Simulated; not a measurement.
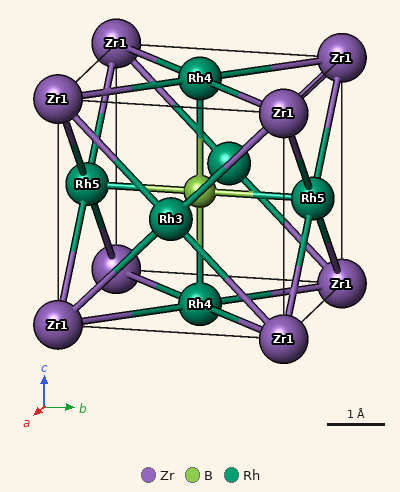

**Figure 1.** The input geometry (ball-and-stick view of the cell of the calculation, seen slightly off an axis; atoms are numbered from 1 in the order of the input).

**Single-point calculation, with input and output: ZrRh3B**

The run: single-point calculation of ZrRh3B (Pm-3m, 5 atoms in the cell). Method and program: DFT PBEsol, scalar-relativistic, plane waves, PAW, no spin polarisation.

The structure derives from a Materials Project entry. Figures and captions count atoms from 1; the log counts them from 0 in places.

The input:
```yaml
crystal:
  lattice:
    - [4.1132648433, 0.0, 0.0]
    - [0.0, 4.1132648433, 0.0]
    - [0.0, 0.0, 4.1132648433]
  atoms:
    - { symbol: Zr, position: [0.0, 0.0, 0.0] }
    - { symbol: B, position: [0.5, 0.5, 0.5] }
    - { symbol: Rh, position: [0.0, 0.5, 0.5] }
    - { symbol: Rh, position: [0.5, 0.5, 0.0] }
    - { symbol: Rh, position: [0.5, 0.0, 0.5] }
basis:
  ecutwfc: 420
  fft_grid_basis: typed
kpoints:
  mp_grid: { grid: [8, 8, 8] }
hamiltonian:
  xc: pbesol
  pseudopotentials: { kind: paw }
scf:
  occupations: { method: gaussian, width: 0.05 }
output:
  forces: true
  stress: true
  eigenvalues: true
  bader: true
  write_density: true
  volumetric_format: npy
```

Hardware: 2 threads of Intel Xeon @ 2.70GHz, 189 GiB of memory available, shared host.

Command:
```bash
dft run input.yaml --threads 2 --pin off --max-ram 4096MiB --backend cpu --events-out ev --progress --plain --runs-dir out
```

What the program printed:
```
Engine: dft, x86_64-unknown-linux-gnu
Pseudopotentials: kind: paw
Pseudopotential: Zr, paw, valence charge 12, recommended cutoff 420 eV (normal), Zr.paw
Pseudopotential: B, paw, valence charge 3, recommended cutoff 420 eV (normal), B.paw
Pseudopotential: Rh, paw, valence charge 17, recommended cutoff 420 eV (normal), Rh.paw
Functional definition: PBEsol
  exchange = pbesol_x
  correlation = pbesol_c
Crystal: 5 atoms, lattice volume = 69.592 Å³
Basis set: ecut = 420 eV, 1357 PW (Γ), exchange–correlation on 60×60×60 points (8 copies of the dense FFT grid, shifted against one another)
Bands: 40, of which v1, the nominal top of the filled ones, is band 33 counted from 1 (32 counted from 0)
Symmetry: 48 space group operations
Space group: Pm-3m (ITA 221), of the structure as read, at distance tolerance 4.1e-5 Å
k-points: 35 of 512
Non-local potential: Zr, projectors of the file, l = 0: 3, l = 1: 2, l = 2: 2, l = 3: 2
Non-local potential: B, projectors of the file, l = 0: 2, l = 1: 2, l = 2: 1
Non-local potential: Rh, projectors of the file, l = 0: 3, l = 1: 2, l = 2: 2, l = 3: 1
PAW form: soft (Blöchl's): semilocal exchange-correlation on the pseudo side does not see the compensation charge
PAW frozen core: Zr, regenerated for the run's functional, and the local potential with it (the file was generated under x = pbe(κ = 0.804, μ = 0.2195149727645171), c = pbe(β = 0.06672455060314922))
PAW frozen core: B, regenerated for the run's functional, and the local potential with it (the file was generated under x = pbe(κ = 0.804, μ = 0.2195149727645171), c = pbe(β = 0.06672455060314922))
PAW frozen core: Rh, regenerated for the run's functional, and the local potential with it (the file was generated under x = pbe(κ = 0.804, μ = 0.2195149727645171), c = pbe(β = 0.06672455060314922))
PAW one-centre angular grid: Zr, 590 points (default); XC on 64 Gauss nodes
PAW one-centre angular grid: B, 110 points (default); XC on 64 Gauss nodes
PAW one-centre angular grid: Rh, 590 points (default); XC on 64 Gauss nodes
Initial density: superposition of atomic densities (neutral atoms: chi_scale 0, normalization atom), corrected by the library's trained network
Initial wavefunctions: pseudopotential atomic-orbital guess
Functional: x = pbesol(κ = 0.804, μ = 0.12345679012345678), c = pbesol(β = 0.046)
SCF iter   1: F=—  HF=-23301.333985 eV  |F-HF|=—  |Δ(HF+E_count)|=         —  Δρ=7.11e-3  dr2=1.11e-2  ethr=1.77e-3  ⟨swp⟩=5.8  Hψ=4799  notcnv=0
preconditioner: auto → Resta (q_TF=auto, 2.704 Å⁻¹)  ε∞=10.4  [insulator: Δε(μ)=0.445 eV  Ē_g=9.203 eV  σ=0.050 eV  W_gap=0.96  n_scr=26 (ndim 8)  ℏωp=28.2 eV  f_vac=0.000  D(μ)=0.24/eV (n_scr^D=0)  ε∞_Penn≈10.4]
SCF iter   2: F=—  HF=-23301.333910 eV  |F-HF|=—  |Δ(HF+E_count)|=   7.49e-5  Δρ=3.61e-3  dr2=2.42e-3  ethr=1.68e-5  ⟨swp⟩=2.0  Hψ=2088  notcnv=0  defer=1
SCF iter   3: F=—  HF=-23301.333345 eV  |F-HF|=—  |Δ(HF+E_count)|=   5.65e-4  Δρ=4.95e-4  dr2=9.36e-5  ethr=3.67e-6  ⟨swp⟩=2.0  Hψ=1862  notcnv=0
automatic band count: iteration 3 solves 39 bands in place of 40: the levels show a gap, and the empty bands left out lie too high to hold charge; the band table lists the bands solved (type scf.n_extra_bands for more)
SCF iter   4: F=—  HF=-23301.333352 eV  |F-HF|=—  |Δ(HF+E_count)|=   7.58e-6  Δρ=5.12e-5  dr2=1.30e-6  ethr=1.42e-7  ⟨swp⟩=2.0  Hψ=1829  notcnv=0
SCF iter   5: F=—  HF=-23301.333352 eV  |F-HF|=—  |Δ(HF+E_count)|=   1.27e-7  Δρ=1.52e-5  dr2=2.01e-7  ethr=1.97e-9  ⟨swp⟩=2.1  Hψ=2186  notcnv=0
SCF iter   6: F=-23301.333352 eV  HF=-23301.333352 eV  |F-HF|=1.18e-8  |Δ(HF+E_count)|=   2.96e-8  Δρ=5.08e-6  dr2=2.02e-8  ethr=1.52e-10  ⟨swp⟩=5.8  Hψ=4602  notcnv=0
SCF 1 converged in 6 iterations: F = -23301.333352 eV  dr2 = 2.02e-8
  greatest PAW one-centre occupation: 1.000 electrons in one spin orbital (limit 2), on the Rh atom at site 2 (counted from 0), in its partial waves of l = 0
SCF converged after 6 iterations
Free energy (F): -23301.333352 eV
Harris-Foulkes:  -23301.333352 eV  (|F-HF|=1.18e-8)
Internal energy: -23301.333043 eV  (E = F + TS)
E sigma→0 (E₀):  -23301.333197 eV
Entropy (-TS):   -0.000309 eV (-0.062 meV/atom)
Fermi energy:    19.068410 eV
--- Per-component energies (eV) ---
  E_band       = -437.520904
  E_kinetic    = 2106.370899
  E_local      = -6124.899596  (includes V_loc(G=0)·N_el)
  E_nonlocal   = 1162.785395
  E_hartree    = 2192.643389
  E_xc         = -856.656636
  E_vxc        = -1065.423605  (∫ρ·V_xc dr)
  E_paw        = -13548.333164  (= ΣΔE_a)
  E_vpaw       = -901.642387  (= ΣTr[D̂ρ^β])
  E_aug_tail   = 0.002503  (compensation charges beyond the density's cutoff)
  E_ewald      = -8234.254864
  E_core_change = 1.009031  (= ΣΔE_core)
  E_smearing   = -0.000309  (= −TS)
  E_closure    = -0.000000  (closes the sum)
  Σ components = -23301.333352   (vs F -23301.333352, Δ=0.00e0)
--- Forces (eV/Å), atoms counted from 1 ---
  atom   1  Zr    -0.00000000    -0.00000000     0.00000000
  atom   2  B      0.00000000    -0.00000000    -0.00000000
  atom   3  Rh     0.00000000     0.00000000     0.00000000
  atom   4  Rh     0.00000000    -0.00000000     0.00000000
  atom   5  Rh     0.00000000    -0.00000000     0.00000000
  max |Σ_I F_I| component: 1.14e-28 eV/Å
--- Stress (GPa, compression-positive) ---
       -4.067465      -0.000000       0.000000
       -0.000000      -4.067465       0.000000
        0.000000       0.000000      -4.067465
  P = ⅓ Tr σ = -4.0675 GPa (-40.675 kbar)
--- Band table (eV; the first three rows and the last of 35) ---
  k-point 0: bands = ["-59.5172", "-59.4739", "-59.4739", "-30.5437", "-27.7708", "-27.7708", "-27.7708", "-27.2864", "-27.2864", "-27.2864", "-27.2811", "-27.2811", "-27.2811", "-8.5378", "-8.5378", "-8.5378", "8.1931", "12.7756", "13.8981", "13.8981", "13.9169", "13.9169", "13.9169", "16.5377", "16.5377", "16.5377", "17.3118", "17.3118", "17.7911", "17.7911", "17.7911", "18.9753", "19.0038", "19.0038", "19.0038", "21.3113", "21.3113", "22.7456", "22.7456"]
  k-point 1: bands = ["-59.5158", "-59.4754", "-59.4739", "-30.5444", "-27.7686", "-27.7686", "-27.7663", "-27.2899", "-27.2876", "-27.2876", "-27.2822", "-27.2822", "-27.2815", "-8.5469", "-8.5390", "-8.5390", "8.3218", "12.9203", "13.9823", "13.9879", "13.9879", "14.0009", "14.0296", "16.3232", "16.4363", "16.5725", "16.5725", "17.3221", "17.3707", "17.3707", "18.1265", "18.8539", "19.0041", "19.4468", "19.4468", "21.2246", "21.4249", "22.2964", "22.2964"]
  k-point 2: bands = ["-59.5117", "-59.4795", "-59.4739", "-30.5460", "-27.7631", "-27.7631", "-27.7551", "-27.2987", "-27.2921", "-27.2921", "-27.2832", "-27.2832", "-27.2825", "-8.5689", "-8.5420", "-8.5420", "8.6770", "13.3021", "14.1650", "14.1924", "14.1924", "14.2536", "14.3940", "15.0136", "16.1678", "16.3970", "16.3970", "17.0281", "17.0281", "17.3373", "17.8678", "18.5056", "19.0049", "19.9766", "19.9766", "21.0173", "21.4184", "21.6171", "21.6171"]
  k-point 34: bands = ["-59.4883", "-59.4883", "-59.4883", "-30.5394", "-27.9581", "-27.6260", "-27.6260", "-27.4016", "-27.4016", "-27.4016", "-27.2023", "-27.2023", "-27.2023", "-8.5677", "-8.5677", "-8.5677", "11.8157", "11.8157", "11.8157", "12.7015", "14.2137", "15.3078", "15.3078", "15.3078", "16.0983", "16.0983", "16.0983", "17.0522", "17.0522", "18.8153", "18.8153", "18.8153", "19.5350", "19.5350", "19.5350", "20.3799", "20.3799", "20.3799", "22.1671"]
--- Bader charges: 5 sites ---
  site symbol  charge [e]  shift [e]
     0     Zr      1.7290     0.0000
     1      B      0.0532     0.0139
     2     Rh     -0.5941     0.0046
     3     Rh     -0.5941     0.0046
     4     Rh     -0.5941     0.0046
  estimated error of the sums over rays = 3.3e-4 e
```

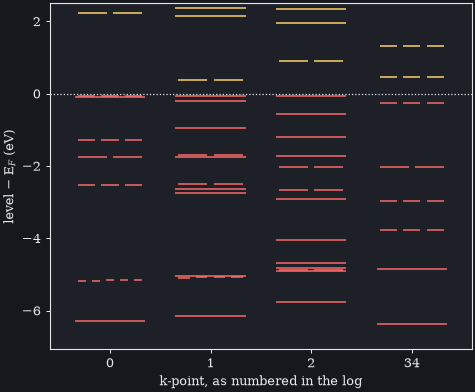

**Figure 2.** Kohn–Sham levels near the Fermi level (dotted) at the few k-points that the log prints; levels within 0.02 eV of each other stand side by side. The system is metallic on the full mesh.

Summary:

- outcome: converged
- space group (tolerance 0.01 Å): Pm-3m (221)
- electrons treated: 66
- free energy: −23301.3334 eV
- Fermi energy: 19.068 eV
- gap on the k-point mesh: none (metallic)
- pressure: −4.07 GPa
- largest force (length of the vector): under 0.001 eV/Å
- wall time: 37 s (CPU time 71 s)
- peak memory: 0.42 GiB
